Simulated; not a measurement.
# ZnSiAs₂: crystal structure

ZnSiAs₂ (space group I4̄2d, No. 122), a = 5.606 Å and c = 10.927 Å. Cell and atoms were relaxed with r²SCAN.

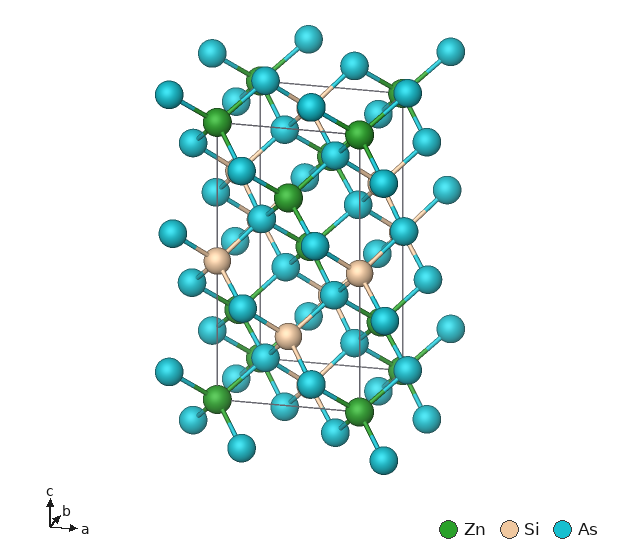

The frame is the conventional cell. Atoms beyond the cell are drawn where they complete the neighbours of those inside.

**How many As atoms surround each Zn, and how are they arranged?** Four As, at the corners of a tetrahedron, 2.45 Å away.

**By how many As atoms is Si surrounded, and in which shape?** Four As, at the corners of a regular tetrahedron, 2.37 Å away.

**And seen from As: to which atoms is it bound?** To two Si and two Zn.

The structure is taken as given: this run doesn't tell whether it is the form that the compound takes at room conditions.

Measured cost: 28 s on 4 threads of Intel Xeon Platinum 8488C (Sapphire Rapids), shared host (cell relaxation, r2SCAN, ZnSiAs2, 8 atoms, k-mesh 6×6×6, cutoff 500 eV).
